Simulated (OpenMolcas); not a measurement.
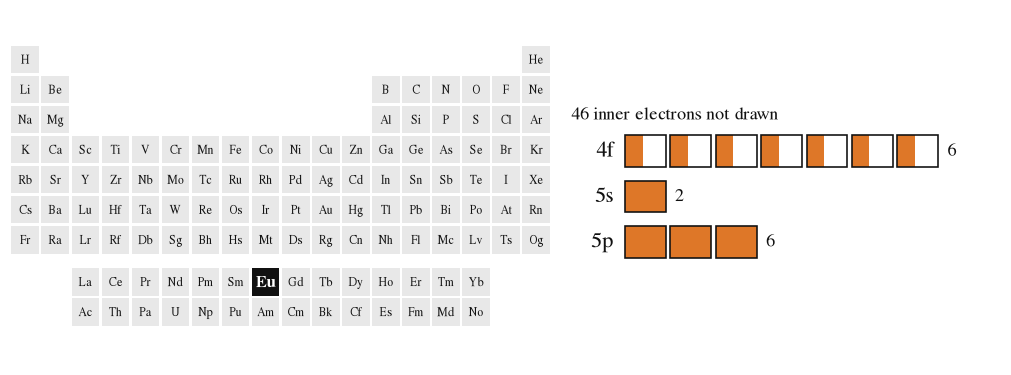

Left, the place of europium in the periodic table; right, the outer shells of the leading configuration of the lowest level: a box for each of the 2l + 1 orbitals, shaded by the share of the shell that is filled, with the electron count at the right.

## Multiconfigurational calculation: Eu³⁺ (part 1 of 2)

Eu³⁺, among 8 point charges of −1.5 e at 2.24 Å, square antiprism (D4d), axial distortion 0.87, whose field is part of the energies. Computed at this level: state-averaged CASSCF, active space 6 electrons in the shell 4f, basis ANO-RCC-VDZP, DKH2 scalar Hamiltonian, spin-orbit coupling by RASSI with atomic mean-field integrals (OpenMolcas).

**Log (extracts)**
```
--- SEWARD ---
Basis set label: EU.ANO-RCC...7S6P4D2F1G.

      Electronic valence basis set:
      ------------------
      Associated Effective Charge  63.000000 au
      Associated Actual Charge     63.000000 au
      Nuclear Model: Point charge

      Shell  nPrim  nBasis  Cartesian Spherical Contaminant
         s      25       7        X
         p      22       6        X
         d      15       4                 X
         f      11       2                 X
         g       4       1                 X
                  Relativistic Douglas-Kroll-Hess integrals:
                    - DKH order of Hamiltonian: 2
                    - DKH order of Properties : 0
                  Atomic mean-field integrals
--- RASSCF ---
Wave function specifications:
      -----------------------------

      Number of closed shell electrons          54
      Number of electrons in active shells       6
      Max number of holes in RAS1 space          0
      Max nr of electrons in RAS3 space          0
      Number of inactive orbitals               27
      Number of active orbitals                  7
      Number of secondary orbitals              34
      Spin quantum number                      3.0
      State symmetry                             1
Orbital specifications:
      -----------------------

      Symmetry species                           1
                                                 a
      Frozen orbitals                            0
      Inactive orbitals                         27
      Active orbitals                            7
      RAS1 orbitals                              0
      RAS2 orbitals                              7
      RAS3 orbitals                              0
      Secondary orbitals                        34
      Deleted orbitals                           0
      Number of basis functions                 68
      Number of CSFs                             7
      Number of root(s) required                 7
      Iter CI   SX   CI       RASSCF       Energy    max ROT     max BLB   max BLB  Level Ln srch  Step   QN
          iter iter root      energy       change     param      element    value   shift minimum  type update
 Nr of preliminary CI iterations:   1
      Total energies have been shifted. Add               -10000.00 au
        1   1    9    0  -841.87498276    0.00E+00  -9.05E-02   27  42 1 -3.25E-01*  0.15   0.00    SX    NO
        2   1   10    0  -841.99619905   -1.21E-01* -5.51E-02   21  50 1 -1.39E-01*  0.62   0.00    SX    NO
        3   1    9    0  -842.02972048   -3.35E-02*  2.44E-02   16  40 1  7.39E-02*  0.39   0.00    SX    NO
        4   1    9    0  -842.03554504   -5.82E-03* -1.48E-02   16  40 1 -3.52E-02*  0.51   0.00    SX    NO
        5   1    9    0  -842.03753242   -1.99E-03*  4.85E-03   17  41 1  2.06E-02*  0.44   0.66    QN   YES
        6   1    7    0  -842.03829976   -7.67E-04*  4.22E-04   27  39 1  1.56E-03*  0.47   1.02    QN   YES
        7   1    6    0  -842.03830195   -2.18E-06*  2.20E-04   27  39 1  5.52E-04*  0.47   1.52    LS   YES
        8   1    6    0  -842.03830224   -2.90E-07* -3.31E-05   17  41 1 -2.70E-04*  0.47   1.00    QN   YES
        9   1    5    0  -842.03830230   -6.94E-08*  1.39E-05   16  40 1 -3.36E-05   0.47   1.13    QN   YES
       10   1    4    0  -842.03830231   -1.74E-09   6.17E-06   27  39 1 -4.73E-06   0.47   1.17    QN   YES
      Convergence after 10 iterations
       11   1    4    0  -842.03830231   -1.42E-10   6.17E-06   16  40 1  2.35E-06   0.47   1.17    QN   YES
      Natural orbitals and occupation numbers for root  1
      sym 1:   1.000000   1.000000   1.000000   1.000000   0.000000   1.000000   1.000000
      Natural orbitals and occupation numbers for root  2
      sym 1:   1.000000   1.000000   0.000000   1.000000   1.000000   1.000000   1.000000
      Natural orbitals and occupation numbers for root  3
      sym 1:   1.000000   1.000000   1.000000  -0.000000   1.000000   1.000000   1.000000
::    RASSCF root number  1 Total energy: -10842.04028358
::    RASSCF root number  2 Total energy: -10842.04028358
::    RASSCF root number  3 Total energy: -10842.04006958
::    RASSCF root number  4 Total energy: -10842.03956943
::    RASSCF root number  5 Total energy: -10842.03956943
::    RASSCF root number  6 Total energy: -10842.03417027
::    RASSCF root number  7 Total energy: -10842.03417027
--- RASSCF ---
Wave function specifications:
      -----------------------------

      Number of closed shell electrons          54
      Number of electrons in active shells       6
      Max number of holes in RAS1 space          0
      Max nr of electrons in RAS3 space          0
      Number of inactive orbitals               27
      Number of active orbitals                  7
      Number of secondary orbitals              34
      Spin quantum number                      2.0
      State symmetry                             1
Orbital specifications:
      -----------------------

      Symmetry species                           1
                                                 a
      Frozen orbitals                            0
      Inactive orbitals                         27
      Active orbitals                            7
      RAS1 orbitals                              0
      RAS2 orbitals                              7
      RAS3 orbitals                              0
      Secondary orbitals                        34
      Deleted orbitals                           0
      Number of basis functions                 68
      Number of CSFs                           140
      Number of root(s) required               140
      Iter CI   SX   CI       RASSCF       Energy    max ROT     max BLB   max BLB  Level Ln srch  Step   QN
          iter iter root      energy       change     param      element    value   shift minimum  type update
 Nr of preliminary CI iterations:   1
        1   1    0    0-10841.81468159    0.00E+00   0.00E+00   31  56 1 -1.73E-02*  0.00   0.00    SX    NO
      Natural orbitals and occupation numbers for root  1
      sym 1:   0.956813   0.816647   0.822730   0.807620   0.822730   0.816647   0.956813
      Natural orbitals and occupation numbers for root  2
      sym 1:   0.913087   0.903315   0.819041   0.802020   0.754497   0.881308   0.926732
      Natural orbitals and occupation numbers for root  3
      sym 1:   0.754497   0.881308   0.819041   0.802020   0.926732   0.903315   0.913087
::    RASSCF root number  1 Total energy: -10841.92851066
::    RASSCF root number  2 Total energy: -10841.92774953
::    RASSCF root number  3 Total energy: -10841.92774953
::    RASSCF root number  4 Total energy: -10841.92702948
::    RASSCF root number  5 Total energy: -10841.92702948
::    RASSCF root number  6 Total energy: -10841.91352069
::    RASSCF root number  7 Total energy: -10841.91352069
::    RASSCF root number  8 Total energy: -10841.91241658
::    RASSCF root number  9 Total energy: -10841.91229546
::    RASSCF root number 10 Total energy: -10841.91229546
::    RASSCF root number 11 Total energy: -10841.91195937
::    RASSCF root number 12 Total energy: -10841.91195937
::    RASSCF root number 13 Total energy: -10841.91167741
::    RASSCF root number 14 Total energy: -10841.91167741
::    RASSCF root number 15 Total energy: -10841.91148937
::    RASSCF root number 16 Total energy: -10841.91148937
::    RASSCF root number 17 Total energy: -10841.91102029
::    RASSCF root number 18 Total energy: -10841.91101882
::    RASSCF root number 19 Total energy: -10841.91086235
::    RASSCF root number 20 Total energy: -10841.91086235
::    RASSCF root number 21 Total energy: -10841.91073368
::    RASSCF root number 22 Total energy: -10841.91073368
::    RASSCF root number 23 Total energy: -10841.90661970
::    RASSCF root number 24 Total energy: -10841.90661970
::    RASSCF root number 25 Total energy: -10841.90658413
::    RASSCF root number 26 Total energy: -10841.90658413
::    RASSCF root number 27 Total energy: -10841.90652404
::    RASSCF root number 28 Total energy: -10841.90615479
::    RASSCF root number 29 Total energy: -10841.90615479
::    RASSCF root number 30 Total energy: -10841.90385990
--- RASSCF ---
Wave function specifications:
      -----------------------------

      Number of closed shell electrons          54
      Number of electrons in active shells       6
      Max number of holes in RAS1 space          0
      Max nr of electrons in RAS3 space          0
      Number of inactive orbitals               27
      Number of active orbitals                  7
      Number of secondary orbitals              34
      Spin quantum number                      1.0
      State symmetry                             1
Orbital specifications:
      -----------------------

      Symmetry species                           1
                                                 a
      Frozen orbitals                            0
      Inactive orbitals                         27
      Active orbitals                            7
      RAS1 orbitals                              0
      RAS2 orbitals                              7
      RAS3 orbitals                              0
      Secondary orbitals                        34
      Deleted orbitals                           0
      Number of basis functions                 68
      Number of CSFs                           588
      Number of root(s) required               162
      Iter CI   SX   CI       RASSCF       Energy    max ROT     max BLB   max BLB  Level Ln srch  Step   QN
          iter iter root      energy       change     param      element    value   shift minimum  type update
 Nr of preliminary CI iterations:   1
        1   1    0    0-10841.80728042    0.00E+00   0.00E+00   28  53 1 -2.00E-02*  0.00   0.00    SX    NO
      Natural orbitals and occupation numbers for root  1
      sym 1:   0.889447   0.849796   0.842127   0.837260   0.842127   0.849796   0.889447
      Natural orbitals and occupation numbers for root  2
      sym 1:   0.878413   0.846069   0.838226   0.862023   0.850627   0.846305   0.878337
      Natural orbitals and occupation numbers for root  3
      sym 1:   0.878337   0.846069   0.850627   0.862023   0.838226   0.846305   0.878413
::    RASSCF root number  1 Total energy: -10841.83413999
::    RASSCF root number  2 Total energy: -10841.83412850
::    RASSCF root number  3 Total energy: -10841.83412850
::    RASSCF root number  4 Total energy: -10841.83063392
::    RASSCF root number  5 Total energy: -10841.83063392
::    RASSCF root number  6 Total energy: -10841.83028189
::    RASSCF root number  7 Total energy: -10841.83028189
::    RASSCF root number  8 Total energy: -10841.82999482
::    RASSCF root number  9 Total energy: -10841.82999482
::    RASSCF root number 10 Total energy: -10841.82963465
::    RASSCF root number 11 Total energy: -10841.82963465
::    RASSCF root number 12 Total energy: -10841.82922476
::    RASSCF root number 13 Total energy: -10841.82922476
::    RASSCF root number 14 Total energy: -10841.82878266
::    RASSCF root number 15 Total energy: -10841.82878266
::    RASSCF root number 16 Total energy: -10841.82833111
::    RASSCF root number 17 Total energy: -10841.82833111
::    RASSCF root number 18 Total energy: -10841.82790312
::    RASSCF root number 19 Total energy: -10841.82790293
::    RASSCF root number 20 Total energy: -10841.82754036
::    RASSCF root number 21 Total energy: -10841.82754036
::    RASSCF root number 22 Total energy: -10841.82728128
::    RASSCF root number 23 Total energy: -10841.82728128
::    RASSCF root number 24 Total energy: -10841.82713833
::    RASSCF root number 25 Total energy: -10841.82713833
::    RASSCF root number 26 Total energy: -10841.82709512
::    RASSCF root number 27 Total energy: -10841.82527702
::    RASSCF root number 28 Total energy: -10841.82527702
::    RASSCF root number 29 Total energy: -10841.82445070
::    RASSCF root number 30 Total energy: -10841.82442079
```

(Continued in part 2.) Outcome of the run: converged.

Timing: the OpenMolcas run behind this needed 71 s (wall time) on one thread (processor not recorded). The command was `OMP_NUM_THREADS=1 MOLCAS_MEM=2252 MOLCAS_PROJECT=a pymolcas a.inp > a.log`.
